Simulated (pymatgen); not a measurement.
# MnAlGe: powder lines of still and of vibrating atoms

MnAlGe (space group P4/nmm, No. 129); a = 3.914 Å and c = 5.933 Å. The lines were computed for X-rays of 0.4592 Å by kinematic theory, once with the atoms at rest and then with B factors that average 0.87 Å², 1.74 Å² and 3.48 Å². Each pattern is scaled to its strongest line; the right panel compares each line with its height for atoms at rest, relative to the line at the lowest angle.

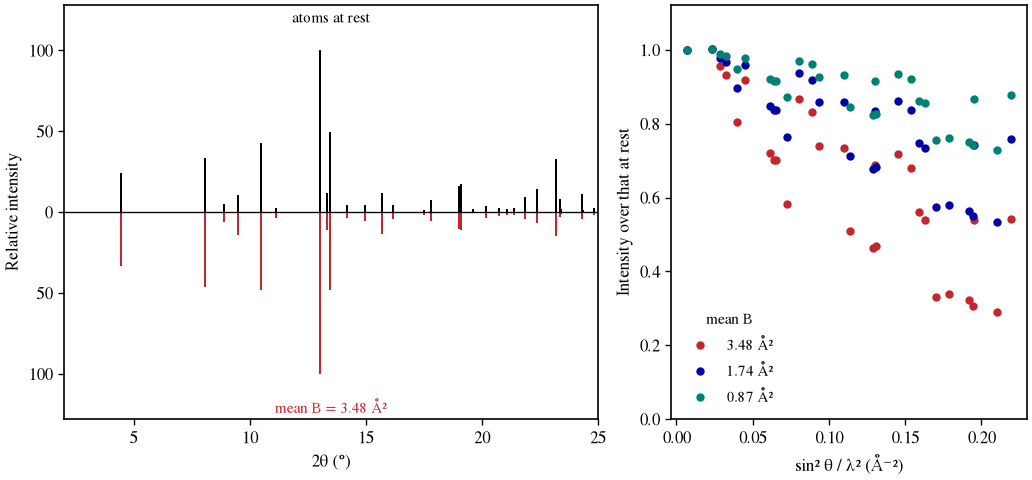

Thermal motion leaves every line where it is and weakens it by exp(−2B sin² θ/λ²), the more the higher the angle. (321) at 24.83°, the line at the highest angle that all runs share, keeps 54 % of its intensity when B averages 3.48 Å², measured against (001) at 4.44°. The formula with that mean B gives 23 %. The difference comes from the atoms' unlike B factors, which weigh differently in each line.

Measured cost of the runs behind these results (pymatgen, X-ray powder pattern, MnAlGe): 4 runs, 1.5 s each, on 1 thread of Arm Neoverse V1, shared host.
